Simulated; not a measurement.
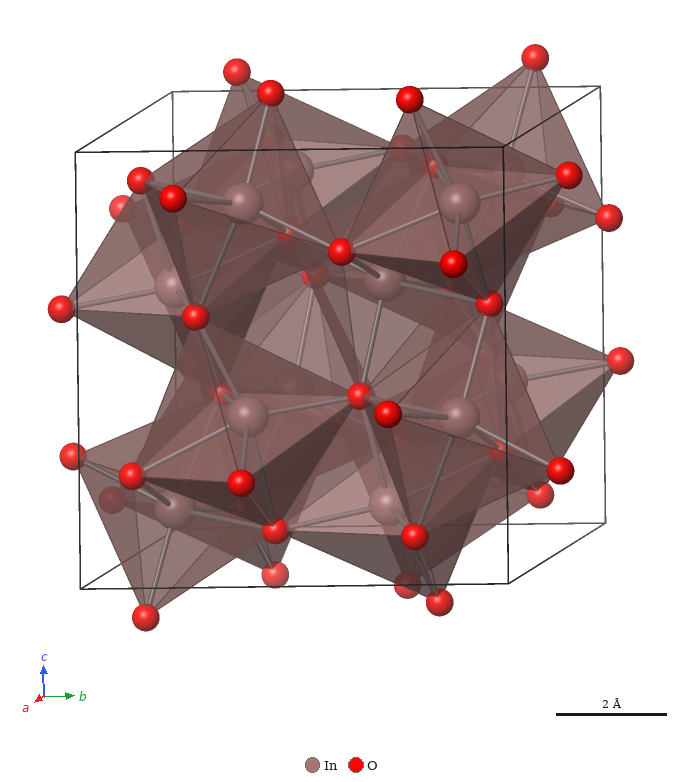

Figure 1. The starting structure (polyhedral view of the cell of the calculation, seen slightly off an axis; polyhedra are completed across the faces of the cell).

Geometry relaxation, with input and output: In2O3 (part 1 of 3)

- system: In2O3 (40 atoms in the cell)
- method: DFT PBE, scalar-relativistic, plane waves, PAW, no spin polarisation

The structure derives from a Materials Project entry. It belongs to a series of runs on one base structure; here: the perfect supercell shaken and relaxed.

Input
```yaml
crystal:
  lattice:
    - [-5.5752347576, -3.2188632881, 4.9190318982]
    - [5.5752347576, -3.2188632881, 4.9190318982]
    - [0.0, 6.4377265762, 4.9190318982]
  atoms:
    - { symbol: In, position: [0.6435489017, 0.639257833, 0.6488386919] }
    - { symbol: In, position: [0.1504832132, 0.1437373063, 0.645256384] }
    - { symbol: In, position: [0.1389964781, 0.6407826793, 0.140138741] }
    - { symbol: In, position: [0.6465913908, 0.1434037762, 0.132250107] }
    - { symbol: In, position: [0.8629431108, 0.8646913223, 0.8537392746] }
    - { symbol: In, position: [0.3609037457, 0.3622926678, 0.8641856992] }
    - { symbol: In, position: [0.3556603338, 0.8550959374, 0.3739894643] }
    - { symbol: In, position: [0.8556280831, 0.3631020576, 0.3702420465] }
    - { symbol: In, position: [0.3560638779, 0.3554085915, 0.360341617] }
    - { symbol: In, position: [0.8650383217, 0.8592156846, 0.3630138581] }
    - { symbol: In, position: [0.8573930326, 0.3572804482, 0.858375934] }
    - { symbol: In, position: [0.355714109, 0.8544986249, 0.8548235877] }
    - { symbol: In, position: [0.1448833013, 0.13802356, 0.1394507198] }
    - { symbol: In, position: [0.6457496825, 0.6433482876, 0.1361171642] }
    - { symbol: In, position: [0.6429173525, 0.1485577048, 0.6399042779] }
    - { symbol: In, position: [0.1439028925, 0.6408145802, 0.6453097607] }
    - { symbol: O, position: [0.6001337134, 0.2436463811, 0.3910271119] }
    - { symbol: O, position: [0.1002467527, 0.7467092367, 0.4051520539] }
    - { symbol: O, position: [0.0968204319, 0.249129454, 0.9043331883] }
    - { symbol: O, position: [0.6049326211, 0.7486182847, 0.9053002946] }
    - { symbol: O, position: [0.2527825908, 0.387204387, 0.6097866562] }
    - { symbol: O, position: [0.7505042917, 0.9065662418, 0.6072392581] }
    - { symbol: O, position: [0.7589124085, 0.4029408723, 0.0959245478] }
    - { symbol: O, position: [0.2423512666, 0.9040367447, 0.0997100769] }
    - { symbol: O, position: [0.3898989859, 0.6066803427, 0.2489145098] }
    - { symbol: O, position: [0.9031998411, 0.1026558761, 0.2437733165] }
    - { symbol: O, position: [0.8978836198, 0.5961668485, 0.7503657377] }
    - { symbol: O, position: [0.3918552246, 0.1062184249, 0.7515173079] }
    - { symbol: O, position: [0.3990432526, 0.7356694386, 0.5993295081] }
    - { symbol: O, position: [0.8981703785, 0.2537990947, 0.6058532719] }
    - { symbol: O, position: [0.9018732196, 0.7604555012, 0.0976402889] }
    - { symbol: O, position: [0.4017172756, 0.2430869533, 0.0974357435] }
    - { symbol: O, position: [0.5957677919, 0.4035194836, 0.7527971546] }
    - { symbol: O, position: [0.1001866962, 0.9039484043, 0.746717662] }
    - { symbol: O, position: [0.0904277159, 0.3991205833, 0.2502433372] }
    - { symbol: O, position: [0.6093731263, 0.8978381676, 0.2504915786] }
    - { symbol: O, position: [0.7512201924, 0.6022404009, 0.3996530343] }
    - { symbol: O, position: [0.2550640204, 0.0975207438, 0.4053458362] }
    - { symbol: O, position: [0.2507412108, 0.5931834045, 0.8979705915] }
    - { symbol: O, position: [0.7549151755, 0.0960675277, 0.8997252015] }
basis:
  ecutwfc: 420
  xc_grid: 2
kpoints:
  mp_grid: { grid: [2, 2, 2], shift: [0.5, 0.5, 0.5] }
hamiltonian:
  xc: pbe
scf:
  occupations: { method: gaussian, width: 0.02 }
output:
  forces: true
  stress: false
  eigenvalues: true
relax:
  adjacent_minimum: "off"
  f_tol: 0.03
  max_steps: 25
```

Launch command:
```bash
dft run input.yaml --threads 8 --pin off --max-ram 16384MiB --backend cpu --events-out ev --progress --plain --runs-dir out
```

The program's output
```
Engine: dft, aarch64-unknown-linux-gnu
Pseudopotentials: kind: paw
Pseudopotential: In, paw, valence charge 13, recommended cutoff 420 eV (normal), In.paw
Pseudopotential: O, paw, valence charge 6, recommended cutoff 420 eV (normal), O.paw
Functional definition: PBE
  parameter kappa = 0.804
  parameter beta = 0.06672455060314922
  exchange = pbe_x(kappa = kappa, mu = beta*pi^2/3)
  correlation = pbe_c(beta = beta)
Crystal: 40 atoms, lattice volume = 529.659 Å³
Basis set: ecut = 420 eV, 10397 PW (Γ), exchange–correlation on 120×120×120 points (8 copies of the dense FFT grid, shifted against one another)
Bands: 216, of which v1, the nominal top of the filled ones, is band 176 counted from 1 (175 counted from 0)
Symmetry: 1 space group operations
Space group: P1 (ITA 1), of the structure as read, at distance tolerance 8.1e-5 Å
k-points: 4 of 8 (time reversal used)
Non-local potential: In, projectors of the file, l = 0: 2, l = 1: 2, l = 2: 2, l = 3: 2
Non-local potential: O, projectors of the file, l = 0: 2, l = 1: 2, l = 2: 1
PAW form: soft (Blöchl's): semilocal exchange-correlation on the pseudo side does not see the compensation charge
PAW one-centre angular grid: In, 590 points (default); XC on 64 Gauss nodes
PAW one-centre angular grid: O, 110 points (default); XC on 64 Gauss nodes
Initial density: superposition of atomic densities (neutral atoms: chi_scale 0, normalization atom), corrected by the library's trained network
Initial wavefunctions: pseudopotential atomic-orbital guess
Functional: x = pbe(κ = 0.804, μ = 0.2195149727645171), c = pbe(β = 0.06672455060314922)
SCF iter   1: F=—  HF=-103184.730810 eV  |F-HF|=—  |Δ(HF+E_count)|=         —  Δρ=1.17e-3  dr2=3.56e-3  ethr=1.77e-3  ⟨swp⟩=6.0  Hψ=3311  notcnv=0  defer=13
preconditioner: auto → Resta (q_TF=auto, 2.549 Å⁻¹)  ε∞=4.6  [insulator: Δε(μ)=2.269 eV  Ē_g=15.972 eV  σ=0.020 eV  W_gap=1.00  n_scr=152 (ndim 8)  ℏωp=30.3 eV  f_vac=0.022  D(μ)=0.00/eV (n_scr^D=0)  ε∞_Penn≈4.6]
SCF iter   2: F=—  HF=-103184.734029 eV  |F-HF|=—  |Δ(HF+E_count)|=   3.22e-3  Δρ=5.82e-4  dr2=6.07e-4  ethr=1.01e-6  ⟨swp⟩=2.0  Hψ=1701  notcnv=0  defer=136
SCF iter   3: F=—  HF=-103184.735288 eV  |F-HF|=—  |Δ(HF+E_count)|=   1.26e-3  Δρ=2.56e-4  dr2=1.79e-4  ethr=1.73e-7  ⟨swp⟩=2.0  Hψ=1099  notcnv=0  defer=136
SCF iter   4: F=—  HF=-103184.735581 eV  |F-HF|=—  |Δ(HF+E_count)|=   2.93e-4  Δρ=7.27e-5  dr2=2.64e-5  ethr=5.08e-8  ⟨swp⟩=2.5  Hψ=1350  notcnv=0  defer=136
iter 5 did not close the SCF: its close was put off for the readings that it lacked (scf_convergence_deferred on its scf_iter line)
SCF iter   5: F=-103184.735581 eV  HF=-103184.735580 eV  |F-HF|=8.88e-7  |Δ(HF+E_count)|=   9.01e-7  Δρ=3.10e-5  dr2=4.92e-6  ethr=7.50e-9  ⟨swp⟩=2.0  Hψ=1359  notcnv=0  defer=136
SCF iter   6: F=-103184.735582 eV  HF=-103184.735582 eV  |F-HF|=1.49e-8  |Δ(HF+E_count)|=   2.18e-6  Δρ=1.16e-5  dr2=7.69e-7  ethr=1.40e-9  ⟨swp⟩=7.8  Hψ=3725  notcnv=0
SCF 1 converged in 6 iterations: F = -103184.735582 eV  dr2 = 7.69e-7
  greatest PAW one-centre occupation: 0.990 electrons in one spin orbital (limit 2), on the In atom at site 1 (counted from 0), in its partial waves of l = 2
relax step   1: F+E_penalty+E_count = -103184.73558215 eV  Δ(F+E_penalty+E_count) = +0.000e0 eV  max|allowed force component| = 1.938e0 eV/Å  Δτ_max = 0.0000 Å  (6 SCF iters, dr2 threshold 2.25e-5 eV, accepted)
Initial density: handed on by an earlier stage of this run
Initial wavefunctions: those handed on with the density
iter 1 solved again at ethr=2.03e-4 eV; its pass at ethr=3.10e-3 eV (dr2=7.16e-1 eV) is discarded
SCF iter   1: F=—  HF=-103185.826483 eV  |F-HF|=—  |Δ(HF+E_count)|=         —  Δρ=1.57e-2  dr2=7.15e-1  ethr=2.03e-4  ⟨swp⟩=1.0  Hψ=3313  notcnv=0  defer=144
preconditioner: auto → Resta (q_TF=auto, 2.549 Å⁻¹)  ε∞=4.6  [insulator: Δε(μ)=2.358 eV  Ē_g=16.001 eV  σ=0.020 eV  W_gap=1.00  n_scr=152 (ndim 8)  ℏωp=30.3 eV  f_vac=0.023  D(μ)=0.00/eV (n_scr^D=0)  ε∞_Penn≈4.6]
SCF iter   2: F=—  HF=-103185.607519 eV  |F-HF|=—  |Δ(HF+E_count)|=   2.19e-1  Δρ=6.70e-3  dr2=1.17e-1  ethr=2.03e-4  ⟨swp⟩=2.0  Hψ=1344  notcnv=0  defer=144
SCF iter   3: F=—  HF=-103185.585203 eV  |F-HF|=—  |Δ(HF+E_count)|=   2.23e-2  Δρ=2.55e-3  dr2=2.76e-2  ethr=3.34e-5  ⟨swp⟩=2.0  Hψ=1344  notcnv=0  defer=144
SCF iter   4: F=—  HF=-103185.582485 eV  |F-HF|=—  |Δ(HF+E_count)|=   2.72e-3  Δρ=8.50e-4  dr2=5.01e-3  ethr=7.83e-6  ⟨swp⟩=2.0  Hψ=1137  notcnv=0  defer=144
SCF iter   5: F=—  HF=-103185.582325 eV  |F-HF|=—  |Δ(HF+E_count)|=   1.60e-4  Δρ=3.28e-4  dr2=7.20e-4  ethr=1.42e-6  ⟨swp⟩=2.0  Hψ=1008  notcnv=0  defer=144
SCF iter   6: F=—  HF=-103185.582287 eV  |F-HF|=—  |Δ(HF+E_count)|=   3.81e-5  Δρ=1.65e-4  dr2=1.40e-4  ethr=2.05e-7  ⟨swp⟩=2.0  Hψ=1390  notcnv=0  defer=144
SCF iter   7: F=-103185.582293 eV  HF=-103185.582289 eV  |F-HF|=3.79e-6  |Δ(HF+E_count)|=   2.68e-6  Δρ=4.48e-5  dr2=1.12e-5  ethr=2.84e-8  ⟨swp⟩=9.2  Hψ=4478  notcnv=0
SCF 2 converged in 7 iterations: F = -103185.582293 eV  dr2 = 1.12e-5
relax step   2: F+E_penalty+E_count = -103185.58229316 eV  Δ(F+E_penalty+E_count) = -8.467e-1 eV  max|allowed force component| = 7.275e-1 eV/Å  Δτ_max = 0.1693 Å  (7 SCF iters, dr2 threshold 1.00e-4 eV, accepted)
SCF iter   1: F=—  HF=-103185.940067 eV  |F-HF|=—  |Δ(HF+E_count)|=         —  Δρ=8.91e-3  dr2=2.42e-1  ethr=5.33e-4  ⟨swp⟩=4.0  Hψ=1937  notcnv=0  defer=144
preconditioner: auto → Resta (q_TF=auto, 2.549 Å⁻¹)  ε∞=4.6  [insulator: Δε(μ)=2.390 eV  Ē_g=16.027 eV  σ=0.020 eV  W_gap=1.00  n_scr=152 (ndim 8)  ℏωp=30.3 eV  f_vac=0.025  D(μ)=0.00/eV (n_scr^D=0)  ε∞_Penn≈4.6]
SCF iter   2: F=—  HF=-103185.858392 eV  |F-HF|=—  |Δ(HF+E_count)|=   8.17e-2  Δρ=3.65e-3  dr2=3.58e-2  ethr=6.87e-5  ⟨swp⟩=2.0  Hψ=1620  notcnv=0  defer=144
SCF iter   3: F=—  HF=-103185.850488 eV  |F-HF|=—  |Δ(HF+E_count)|=   7.90e-3  Δρ=9.92e-4  dr2=4.25e-3  ethr=1.02e-5  ⟨swp⟩=2.0  Hψ=1344  notcnv=0  defer=144
SCF iter   4: F=—  HF=-103185.850931 eV  |F-HF|=—  |Δ(HF+E_count)|=   4.44e-4  Δρ=5.53e-4  dr2=1.60e-3  ethr=1.21e-6  ⟨swp⟩=2.0  Hψ=1423  notcnv=0  defer=144
SCF iter   5: F=—  HF=-103185.850815 eV  |F-HF|=—  |Δ(HF+E_count)|=   1.17e-4  Δρ=2.28e-4  dr2=2.94e-4  ethr=4.54e-7  ⟨swp⟩=2.0  Hψ=902  notcnv=0  defer=144
SCF iter   6: F=—  HF=-103185.850810 eV  |F-HF|=—  |Δ(HF+E_count)|=   4.78e-6  Δρ=1.07e-4  dr2=5.94e-5  ethr=8.36e-8  ⟨swp⟩=2.0  Hψ=1008  notcnv=0  defer=144
SCF iter   7: F=-103185.850805 eV  HF=-103185.850803 eV  |F-HF|=1.83e-6  |Δ(HF+E_count)|=   6.57e-6  Δρ=1.82e-5  dr2=2.04e-6  ethr=9.40e-9  ⟨swp⟩=11.0  Hψ=3713  notcnv=0
SCF 3 converged in 7 iterations: F = -103185.850805 eV  dr2 = 2.04e-6
  greatest PAW one-centre occupation: 0.989 electrons in one spin orbital (limit 2), on the In atom at site 0 (counted from 0), in its partial waves of l = 2
relax step   3: F+E_penalty+E_count = -103185.85080509 eV  Δ(F+E_penalty+E_count) = -2.685e-1 eV  max|allowed force component| = 1.135e-2 eV/Å  Δτ_max = 0.0782 Å  (7 SCF iters, dr2 threshold 3.31e-5 eV, accepted)
iter 1 solved again at ethr=5.80e-10 eV; its pass at ethr=3.10e-3 eV (dr2=2.04e-6 eV) is discarded
SCF iter   1: F=—  HF=-103185.851129 eV  |F-HF|=—  |Δ(HF+E_count)|=         —  Δρ=1.82e-5  dr2=2.04e-6  ethr=5.80e-10  ⟨swp⟩=1.0  Hψ=2024  notcnv=0
preconditioner: auto → Resta (q_TF=auto, 2.549 Å⁻¹)  ε∞=4.6  [insulator: Δε(μ)=2.387 eV  Ē_g=16.011 eV  σ=0.020 eV  W_gap=1.00  n_scr=152 (ndim 8)  ℏωp=30.3 eV  f_vac=0.024  D(μ)=0.00/eV (n_scr^D=0)  ε∞_Penn≈4.6]
SCF iter   2: F=—  HF=-103185.850804 eV  |F-HF|=—  |Δ(HF+E_count)|=   3.25e-4  Δρ=1.20e-5  dr2=1.00e-6  ethr=5.79e-10  ⟨swp⟩=2.8  Hψ=1270  notcnv=0
SCF iter   3: F=—  HF=-103185.850806 eV  |F-HF|=—  |Δ(HF+E_count)|=   1.11e-6  Δρ=9.01e-6  dr2=4.19e-7  ethr=2.84e-10  ⟨swp⟩=2.0  Hψ=1424  notcnv=0
SCF iter   4: F=-103185.850806 eV  HF=-103185.850806 eV  |F-HF|=6.05e-9  |Δ(HF+E_count)|=   9.20e-9  Δρ=1.71e-6  dr2=2.34e-8  ethr=2.84e-11  ⟨swp⟩=3.0  Hψ=3191  notcnv=0
SCF 4 converged in 4 iterations: F = -103185.850806 eV  dr2 = 2.34e-8
relax step   4: F+E_penalty+E_count = -103185.85080552 eV  Δ(F+E_penalty+E_count) = -4.341e-7 eV  max|allowed force component| = 1.127e-2 eV/Å  Δτ_max = 0.0000 Å  (4 SCF iters, accepted)
```

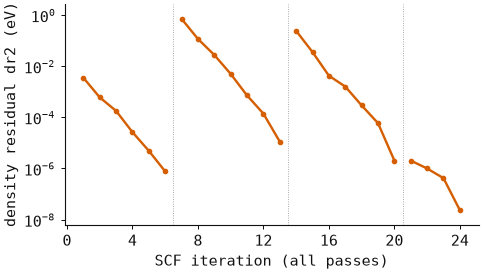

Figure 2. Convergence of the self-consistent field: density residual dr2 against the SCF iteration. The dotted lines part the SCF passes of the relaxation: geometry steps, rejected trials and re-solves on a re-selected basis. The passes take 6, 7, 7 and 4 iterations.

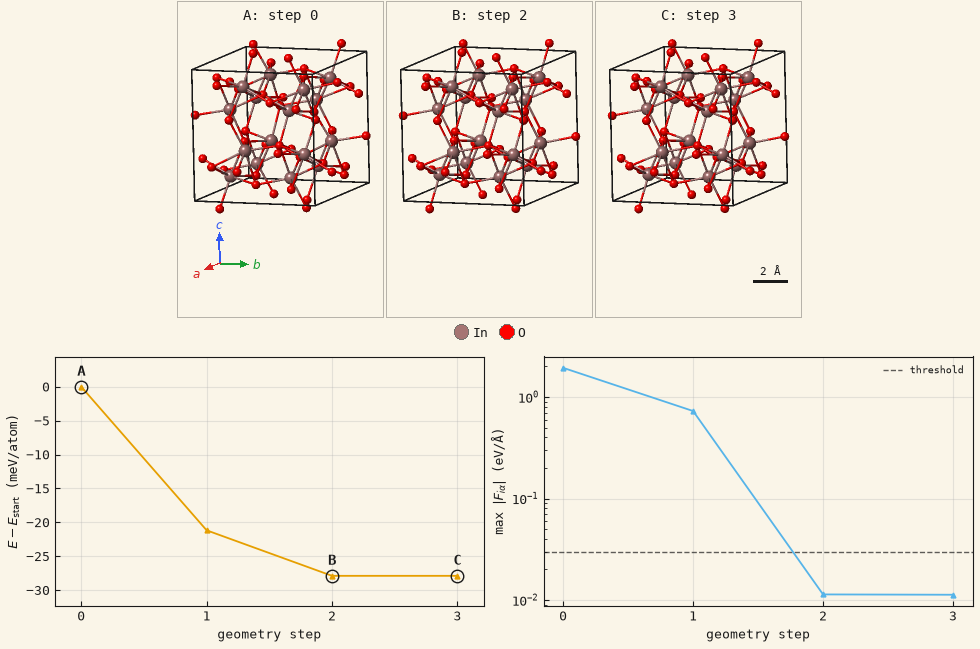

Figure 3. Frames of the relaxation (ball-and-stick view of the cell of the calculation, with bonded neighbours outside it, seen slightly off an axis) above the curves, on which the letters mark them (the first geometry is step 0 here and step 1 in the log).

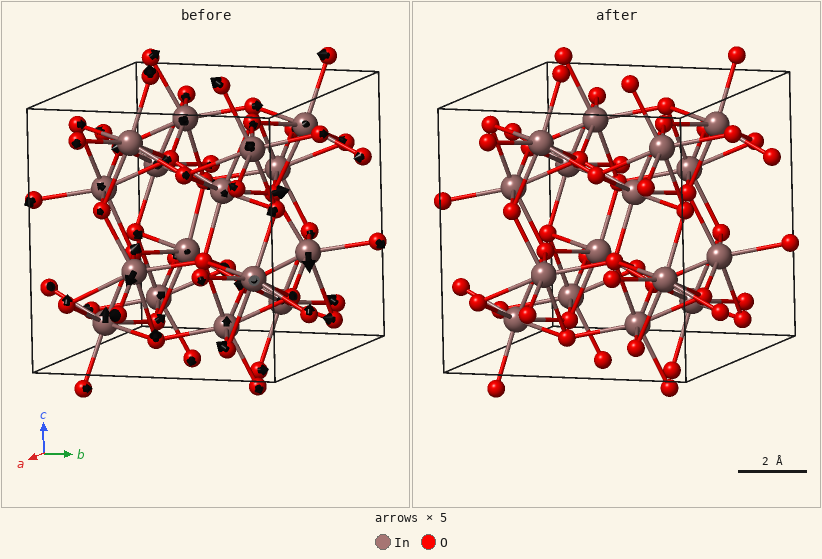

Figure 4. Before (left) and after (right) the relaxation, at one scale (ball-and-stick view of the cell of the calculation, with bonded neighbours outside it, seen slightly off an axis). The black arrows give the displacements, magnified 5 times. The largest move is that of In7, 0.13 Å. Largest moves by element: In 0.13 Å, O 0.12 Å. The lattice vectors keep their values. Distances before and after: In7–O24 2.454 → 2.289 Å, In7–O36 2.273 → 2.156 Å, In2–O21 2.179 → 2.287 Å, In8–O23 2.396 → 2.289 Å. Among the angles that change: O17–In8–O35 151.8° → 159.8°, O23–In8–O35 83.8° → 90.3°, In7–O29–In12 125.0° → 131.3°. The space group (tolerance 0.01 Å) goes from P1 (No. 1) to R-3c (No. 167). After 3 geometry steps the energy has fallen by 27.9 meV per atom. Largest force component: 1.9 eV/Å at the start, 0.011 eV/Å at the end. (Atoms are counted from 1 in the order of the input.)

```
SCF converged after 4 iterations
Free energy (F): -103185.850806 eV
Harris-Foulkes:  -103185.850806 eV  (|F-HF|=6.05e-9)
Internal energy: -103185.850806 eV  (E = F + TS)
E sigma→0 (E₀):  -103185.850806 eV
Fermi energy:    9.459007 eV
--- Per-component energies (eV) ---
  E_band       = -79.618480
  E_kinetic    = 8106.675618
  E_local      = -24111.620122  (includes V_loc(G=0)·N_el)
  E_nonlocal   = 7092.235244
  E_hartree    = 9248.776598
  E_xc         = -5184.466774
  E_vxc        = -3814.528565  (∫ρ·V_xc dr)
  E_paw        = -70364.788254  (= ΣΔE_a)
  E_vpaw       = -5849.994647  (= ΣTr[D̂ρ^β])
  E_aug_tail   = 0.058112  (compensation charges beyond the density's cutoff)
  E_ewald      = -27972.721227
  E_smearing   = -0.000000  (= −TS)
  E_closure    = 0.000000  (closes the sum)
  Σ components = -103185.850806   (vs F -103185.850806, Δ=0.00e0)
```

Run time: the PBE relaxation behind this (40 atoms in its input) took 51 s on 8 threads of Arm Neoverse V1, with a peak memory of 2.4 GiB. The host was shared, so the time is rough. The program was a development build.
